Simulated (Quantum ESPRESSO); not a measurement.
# Carriers in SrZrO3, part 2 of 7

Wanted: the gap, valleys, effective masses and constant-relaxation-time transport of SrZrO3.

Quantum ESPRESSO 7.5; DFT PBEsol, scalar-relativistic, plane waves, GBRV ultrasoft pseudopotentials.

So far, gap on the ground-state mesh (eV): step 2 (a first look on a coarse mesh) 3.23.

### 3. Relaxation

Band edges move by tens of meV for each per cent of volume, so cell and ions are relaxed before anything is read from the bands.

relax.in

```
 &control
    calculation='vc-relax',
    prefix='x',
    outdir='./tmp',
    pseudo_dir='./pseudo',
    tprnfor=.true.,
    tstress=.true.,
    forc_conv_thr=2.0d-05,
    etot_conv_thr=1.0d-07,
    nstep=40,
 /
 &system
    ibrav=0,
    nat=10,
    ntyp=3,
    ecutwfc=45.0,
    ecutrho=270.0,
    occupations='fixed',
    nbnd=42,
 /
 &electrons
    conv_thr=1.0d-11,
    mixing_beta=0.7,
    electron_maxstep=100,
 /
 &ions
 /
 &cell
    press_conv_thr=0.1,
 /
ATOMIC_SPECIES
 Sr     87.6200  Sr.upf
 Zr     91.2240  Zr.upf
 O      15.9990  O.upf
CELL_PARAMETERS angstrom
     5.782965880    0.000000000    0.000000000
     0.000000000    5.782965880    0.000000000
     0.000000000    0.000000000    4.185185490
ATOMIC_POSITIONS crystal
 Sr     0.000000000   0.500000000   0.000000000
 Sr     0.500000000   0.000000000   0.000000000
 Zr     0.500000000   0.500000000   0.500000000
 Zr     0.000000000   0.000000000   0.500000000
 O      0.500000000   0.500000000   0.000000000
 O      0.000000000   0.000000000   0.000000000
 O      0.804274650   0.695725350   0.500000000
 O      0.195725350   0.304274650   0.500000000
 O      0.304274650   0.804274650   0.500000000
 O      0.695725350   0.195725350   0.500000000
K_POINTS automatic
 4 4 6 0 0 0
```

The run is started by

```console
$ OMP_NUM_THREADS=1 mpirun -n 4 pw.x -nk 4 -in relax.in > relax.out
```

What it wrote:

```text
[banner, memory and clock lines left out]
Program PWSCF v.7.5

     Message from routine setup:
     using ibrav=0 with symmetry is DISCOURAGED, use correct ibrav instead

     G-vector sticks info

     bravais-lattice index     =            0
     lattice parameter (alat)  =      10.9282  a.u.
     unit-cell volume          =     944.5231 (a.u.)^3
     number of atoms/cell      =           10
     number of atomic types    =            3
     number of electrons       =        80.00
     number of Kohn-Sham states=           42
     kinetic-energy cutoff     =      45.0000  Ry
     charge density cutoff     =     270.0000  Ry
     scf convergence threshold =      1.0E-11
     mixing beta               =       0.7000
     number of iterations used =            8  plain     mixing
     energy convergence thresh.=      1.0E-07
     force convergence thresh. =      2.0E-05
     press convergence thresh. =      1.0E-01
     Exchange-correlation= SLA  PW   PSX  PSC
                           (   1   4  10   8   0   0   0)
     nstep                     =           40

     celldm(1)=  10.928222  celldm(2)=   0.000000  celldm(3)=   0.000000
     celldm(4)=   0.000000  celldm(5)=   0.000000  celldm(6)=   0.000000

     crystal axes: (cart. coord. in units of alat)
               a(1) = (   1.000000   0.000000   0.000000 )
               a(2) = (   0.000000   1.000000   0.000000 )
               a(3) = (   0.000000   0.000000   0.723709 )

     reciprocal axes: (cart. coord. in units 2 pi/alat)
               b(1) = (  1.000000  0.000000  0.000000 )
               b(2) = (  0.000000  1.000000  0.000000 )
               b(3) = (  0.000000  0.000000  1.381771 )

     PseudoPot. # 1 for Sr read from file:
     ./pseudo/Sr.upf
     Pseudo is Ultrasoft + core correction, Zval = 10.0
     Using radial grid of  883 points,  6 beta functions with:
                l(1) =   0
                l(2) =   0
                l(3) =   1
                l(4) =   1
                l(5) =   2
                l(6) =   2
     Q(r) pseudized with  6 coefficients,  rinner =    1.400   1.400   1.400
                                                       1.400   1.400

     PseudoPot. # 2 for Zr read from file:
     ./pseudo/Zr.upf
     Pseudo is Ultrasoft + core correction, Zval = 12.0
     Using radial grid of  887 points,  6 beta functions with:
                l(1) =   0
                l(2) =   0
                l(3) =   1
                l(4) =   1
                l(5) =   2
                l(6) =   2
     Q(r) pseudized with  6 coefficients,  rinner =    1.200   1.200   1.200
                                                       1.200   1.200

     PseudoPot. # 3 for O  read from file:
     ./pseudo/O.upf
     Pseudo is Ultrasoft + core correction, Zval =  6.0
     Using radial grid of  737 points,  5 beta functions with:
                l(1) =   0
                l(2) =   0
                l(3) =   1
                l(4) =   1
[...]
Q(r) pseudized with  8 coefficients,  rinner =    0.900   0.900   0.900
                                                       0.900   0.900

     atomic species   valence    mass     pseudopotential
     Sr               10.00    87.62000     Sr( 1.00)
     Zr               12.00    91.22400     Zr( 1.00)
     O                 6.00    15.99900     O ( 1.00)

     16 Sym. Ops., with inversion, found ( 8 have fractional translation)

   Cartesian axes

     site n.     atom                  positions (alat units)
         1        Sr     tau(   1) = (   0.0000000   0.5000000   0.0000000  )
         2        Sr     tau(   2) = (   0.5000000   0.0000000   0.0000000  )
         3        Zr     tau(   3) = (   0.5000000   0.5000000   0.3618546  )
         4        Zr     tau(   4) = (   0.0000000   0.0000000   0.3618546  )
         5        O      tau(   5) = (   0.5000000   0.5000000   0.0000000  )
         6        O      tau(   6) = (   0.0000000   0.0000000   0.0000000  )
         7        O      tau(   7) = (   0.8042746   0.6957254   0.3618546  )
         8        O      tau(   8) = (   0.1957253   0.3042746   0.3618546  )
         9        O      tau(   9) = (   0.3042746   0.8042746   0.3618546  )
        10        O      tau(  10) = (   0.6957254   0.1957253   0.3618546  )

     number of k points=    24
                       cart. coord. in units 2pi/alat
        k(    1) = (   0.0000000   0.0000000   0.0000000), wk =   0.0208333
        k(    2) = (   0.0000000   0.0000000   0.2302951), wk =   0.0416667
        k(    3) = (   0.0000000   0.0000000   0.4605902), wk =   0.0416667
        k(    4) = (   0.0000000   0.0000000  -0.6908853), wk =   0.0208333
        k(    5) = (   0.0000000   0.2500000   0.0000000), wk =   0.0833333
        k(    6) = (   0.0000000   0.2500000   0.2302951), wk =   0.1666667
        k(    7) = (   0.0000000   0.2500000   0.4605902), wk =   0.1666667
        k(    8) = (   0.0000000   0.2500000  -0.6908853), wk =   0.0833333
        k(    9) = (   0.0000000  -0.5000000   0.0000000), wk =   0.0416667
        k(   10) = (   0.0000000  -0.5000000   0.2302951), wk =   0.0833333
        k(   11) = (   0.0000000  -0.5000000   0.4605902), wk =   0.0833333
        k(   12) = (   0.0000000  -0.5000000  -0.6908853), wk =   0.0416667
        k(   13) = (   0.2500000   0.2500000   0.0000000), wk =   0.0833333
        k(   14) = (   0.2500000   0.2500000   0.2302951), wk =   0.1666667
        k(   15) = (   0.2500000   0.2500000   0.4605902), wk =   0.1666667
        k(   16) = (   0.2500000   0.2500000  -0.6908853), wk =   0.0833333
[...]
Dense  grid:    70825 G-vectors     FFT dimensions: (  60,  60,  45)

     Smooth grid:    38469 G-vectors     FFT dimensions: (  48,  48,  36)

     Check: negative core charge=   -0.000003

     Initial potential from superposition of free atoms

     starting charge      79.9345, renormalised to      80.0000

     negative rho (up, down):  2.498E-01 0.000E+00
     Starting wfcs are   76 randomized atomic wfcs

     per-process dynamical memory:    87.7 Mb

     Self-consistent Calculation

     iteration #  1     ecut=    45.00 Ry     beta= 0.70
     Davidson diagonalization with overlap
     ethr =  1.00E-02,  avg # of iterations =  2.0

     negative rho (up, down):  2.565E-01 0.000E+00

     total energy              =    -531.67233704 Ry
     estimated scf accuracy    <       3.27769895 Ry

     iteration #  2     ecut=    45.00 Ry     beta= 0.70
     Davidson diagonalization with overlap
     ethr =  4.10E-03,  avg # of iterations =  4.4

     negative rho (up, down):  2.585E-01 0.000E+00

[...]
k(   19) = (   0.2518614  -0.5037228   0.4623945), wk =   0.1666667
        k(   20) = (   0.2518614  -0.5037228  -0.6935918), wk =   0.0833333
        k(   21) = (  -0.5037228  -0.5037228   0.0000000), wk =   0.0208333
        k(   22) = (  -0.5037228  -0.5037228   0.2311973), wk =   0.0416667
        k(   23) = (  -0.5037228  -0.5037228   0.4623945), wk =   0.0416667
        k(   24) = (  -0.5037228  -0.5037228  -0.6935918), wk =   0.0208333

     Dense  grid:    69441 G-vectors     FFT dimensions: (  60,  60,  45)

     Smooth grid:    37805 G-vectors     FFT dimensions: (  48,  48,  36)

     Check: negative core charge=   -0.000003

     Initial potential from superposition of free atoms

     starting charge      79.9345, renormalised to      80.0000

[...]
Starting wfcs are   76 randomized atomic wfcs

     per-process dynamical memory:    88.2 Mb

     Self-consistent Calculation

[...]
total energy              =    -533.33876815 Ry
[...]
iteration # 10     ecut=    45.00 Ry     beta= 0.70
     Davidson diagonalization with overlap
     ethr =  1.17E-09,  avg # of iterations =  3.9

[...]
total energy              =    -533.33876855 Ry
     estimated scf accuracy    <       0.00000025 Ry

     iteration # 11     ecut=    45.00 Ry     beta= 0.70
     Davidson diagonalization with overlap
     ethr =  3.14E-10,  avg # of iterations =  2.0

[...]
total energy              =    -533.33876854 Ry
     estimated scf accuracy    <       0.00000007 Ry

     iteration # 12     ecut=    45.00 Ry     beta= 0.70
     Davidson diagonalization with overlap
     ethr =  8.84E-11,  avg # of iterations =  3.3

     negative rho (up, down):  2.643E-01 0.000E+00

     total energy              =    -533.33876856 Ry
     estimated scf accuracy    <          2.6E-09 Ry

     iteration # 13     ecut=    45.00 Ry     beta= 0.70
     Davidson diagonalization with overlap
     ethr =  3.23E-12,  avg # of iterations =  3.8

     negative rho (up, down):  2.643E-01 0.000E+00

     total energy              =    -533.33876856 Ry
     estimated scf accuracy    <          2.6E-09 Ry

     iteration # 14     ecut=    45.00 Ry     beta= 0.70
     Davidson diagonalization with overlap
     ethr =  3.23E-12,  avg # of iterations =  2.3

     negative rho (up, down):  2.643E-01 0.000E+00

     total energy              =    -533.33876856 Ry
     estimated scf accuracy    <          2.3E-10 Ry

     iteration # 15     ecut=    45.00 Ry     beta= 0.70
     Davidson diagonalization with overlap
     ethr =  2.84E-13,  avg # of iterations =  3.9

     negative rho (up, down):  2.643E-01 0.000E+00

     total energy              =    -533.33876856 Ry
     estimated scf accuracy    <          5.1E-11 Ry

     iteration # 16     ecut=    45.00 Ry     beta= 0.70
     Davidson diagonalization with overlap
     ethr =  1.00E-13,  avg # of iterations =  1.1

     negative rho (up, down):  2.643E-01 0.000E+00

     total energy              =    -533.33876856 Ry
     estimated scf accuracy    <          2.2E-11 Ry

     iteration # 17     ecut=    45.00 Ry     beta= 0.70
     Davidson diagonalization with overlap
     ethr =  1.00E-13,  avg # of iterations =  2.0

     negative rho (up, down):  2.643E-01 0.000E+00

     End of self-consistent calculation

[...]
k = 0.0000 0.0000 0.2312 (  4757 PWs)   bands (ev):

[...]
k = 0.0000 0.0000 0.4624 (  4717 PWs)   bands (ev):

[...]
k = 0.0000 0.0000-0.6936 (  4720 PWs)   bands (ev):

[...]
k = 0.0000 0.2519 0.0000 (  4759 PWs)   bands (ev):

[...]
k = 0.0000 0.2519 0.2312 (  4738 PWs)   bands (ev):

[...]
k = 0.0000 0.2519 0.4624 (  4717 PWs)   bands (ev):

[...]
k = 0.0000 0.2519-0.6936 (  4724 PWs)   bands (ev):

[...]
k = 0.0000-0.5037 0.0000 (  4708 PWs)   bands (ev):

[...]
k = 0.0000-0.5037 0.2312 (  4726 PWs)   bands (ev):

[...]
k = 0.0000-0.5037 0.4624 (  4738 PWs)   bands (ev):

[...]
k = 0.0000-0.5037-0.6936 (  4712 PWs)   bands (ev):

[...]
k = 0.2519 0.2519 0.0000 (  4722 PWs)   bands (ev):

[...]
k = 0.2519 0.2519 0.2312 (  4725 PWs)   bands (ev):

[...]
k = 0.2519 0.2519 0.4624 (  4729 PWs)   bands (ev):

[...]
k = 0.2519 0.2519-0.6936 (  4720 PWs)   bands (ev):

[...]
k = 0.2519-0.5037 0.0000 (  4702 PWs)   bands (ev):

[...]
13.2597  13.2597

          k = 0.2519-0.5037 0.2312 (  4718 PWs)   bands (ev):

[...]
13.7265  13.7265

          k = 0.2519-0.5037 0.4624 (  4728 PWs)   bands (ev):

[...]
14.6329  14.6329

          k = 0.2519-0.5037-0.6936 (  4720 PWs)   bands (ev):

[...]
14.7300  14.7300

          k =-0.5037-0.5037 0.0000 (  4744 PWs)   bands (ev):

[...]
13.0580  13.0580

          k =-0.5037-0.5037 0.2312 (  4716 PWs)   bands (ev):

[...]
13.5885  13.5885

          k =-0.5037-0.5037 0.4624 (  4740 PWs)   bands (ev):

[...]
-5.2489  -5.2489  -4.8879  -4.8879  -4.4764  -4.4764   5.5098   5.5098
     5.5202   5.5202   6.1002   6.1002   6.9988   6.9988   7.4304   7.4304
     7.7830   7.7830   8.0754   8.0754   8.6513   8.6513   8.9477   8.9477
    14.6169  14.6169

          k =-0.5037-0.5037-0.6936 (  4712 PWs)   bands (ev):

   -37.4664 -37.4664 -23.2289 -23.2289 -15.9905 -15.9905 -15.9718 -15.9718
   -15.6649 -15.6649  -6.7648  -6.7648  -6.5535  -6.5535  -6.2961  -6.2961
    -5.2662  -5.2662  -4.8612  -4.8612  -4.3233  -4.3233   5.2404   5.2404
     5.4363   5.4363   5.5185   5.5185   6.8679   6.8679   7.4077   7.4077
     7.9845   7.9845   8.1301   8.1301   8.6109   8.6109   9.0456   9.0456
    14.7423  14.7423

     highest occupied, lowest unoccupied level (ev):     9.2583   12.5171

!    total energy              =    -533.33876856 Ry
     estimated scf accuracy    <          4.5E-14 Ry

     The total energy is the sum of the following terms:
     one-electron contribution =    -108.97693257 Ry
     hartree contribution      =      99.46526585 Ry
     xc contribution           =    -115.46809367 Ry
     ewald contribution        =    -408.35900817 Ry

     convergence has been achieved in  17 iterations

     negative rho (up, down):  2.643E-01 0.000E+00

     Forces acting on atoms (cartesian axes, Ry/au):

[...]
atom    3 type  2   force =     0.00000000    0.00000000   -0.00000000
     atom    4 type  2   force =     0.00000000    0.00000000   -0.00000000
     atom    5 type  3   force =     0.00000000    0.00000000    0.00000000
     atom    6 type  3   force =     0.00000000    0.00000000    0.00000000
     atom    7 type  3   force =    -0.00000635    0.00000635   -0.00000000
     atom    8 type  3   force =     0.00000635   -0.00000635   -0.00000000
     atom    9 type  3   force =    -0.00000635   -0.00000635    0.00000000
     atom   10 type  3   force =     0.00000635    0.00000635    0.00000000

     Total force =     0.000018     Total SCF correction =     0.000000

     Computing stress (Cartesian axis) and pressure

     negative rho (up, down):  2.643E-01 0.000E+00
          total   stress  (Ry/bohr**3)                   (kbar)     P=        0.13
   0.00000076   0.00000000   0.00000000            0.11        0.00        0.00
   0.00000000   0.00000076   0.00000000            0.00        0.11        0.00
   0.00000000   0.00000000   0.00000112            0.00        0.00        0.16

     XML data file, charge density, pseudopotentials, collected wavefunctions
```

The job ended after 6.9 min (4 MPI ranks of Arm Neoverse V1, shared host; peak memory 0.2 GiB).

Step by step:

```csv
step,energy less that of the first step (eV),largest force (eV/Å),volume (Å³)
1,0.0000,0.0548,139.96
2,-0.0171,0.0868,138.17
3,-0.0185,0.0891,137.73
4,-0.0196,0.0825,137.51
5,-0.0210,0.0688,137.34
6,-0.0228,0.0450,137.22
7,-0.0243,0.0045,137.20
8,-0.0244,0.0016,137.29
9,-0.0244,0.0010,137.36
10,-0.0244,0.0003,137.36
11,-0.0229,0.0002,137.36
```

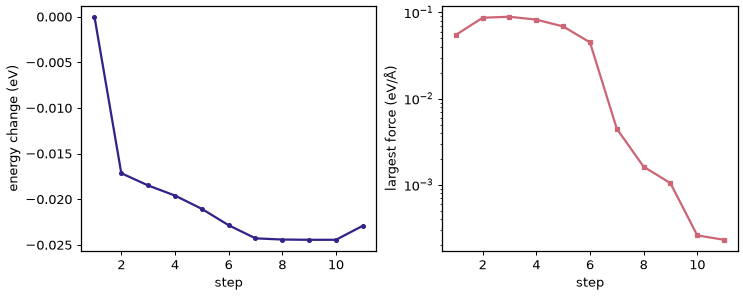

Energy and largest force along the relaxation.

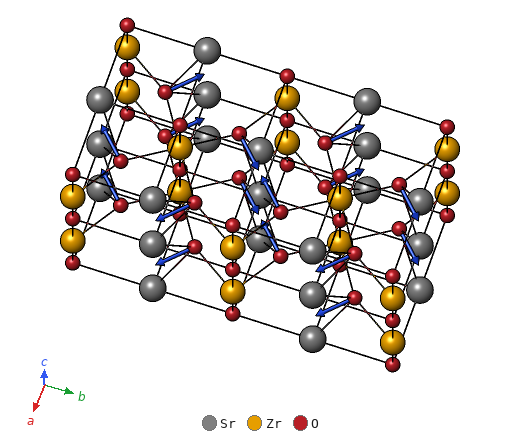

Displacements in the relaxation, exaggerated, measured against the changing cell; the longest in the cell stands for 0.04 Å. 1×2×2 cells are drawn. Some periodic images of atoms are drawn too.

```csv
"conventional cell, symmetrised",before,after,change
a (Å),5.783,5.740,-0.7 %
b (Å),5.783,5.740,-0.7 %
c (Å),4.185,4.169,-0.4 %
volume (Å³/atom),14.00,13.74,-1.9 %
```

The atoms that moved most (Å, as changes of fractional coordinates times the final cell):

```csv
atom,dx,dy,dz,length
O7,0.025,-0.025,0.000,0.035
O8,-0.025,0.025,0.000,0.035
O10,-0.025,-0.025,0.000,0.035
O9,0.025,0.025,0.000,0.035
```

Numbers from this step:

- free energy: -7256.4436 eV
- energy per atom: -725.6444 eV
- volume per atom: 13.74 Å³
- pressure: 0.01267 GPa
- gap on the ground-state mesh: 3.259 eV

The relaxation ends with a largest force of 2.3e-4 eV/Å.

(Continued in part 3 of 7.)

[Launcher and loader lines and one remark on files are left out of these logs.]

[Logs are printed without paths, hosts, clocks, repeated set-up lines and the standing remarks that a program may print on its own settings, such as how far it seeks lower states.]

[Hosts, paths, dates, database ids (printed as entryN), source tags and the programs' standing remarks are cut or masked in the printed files.]
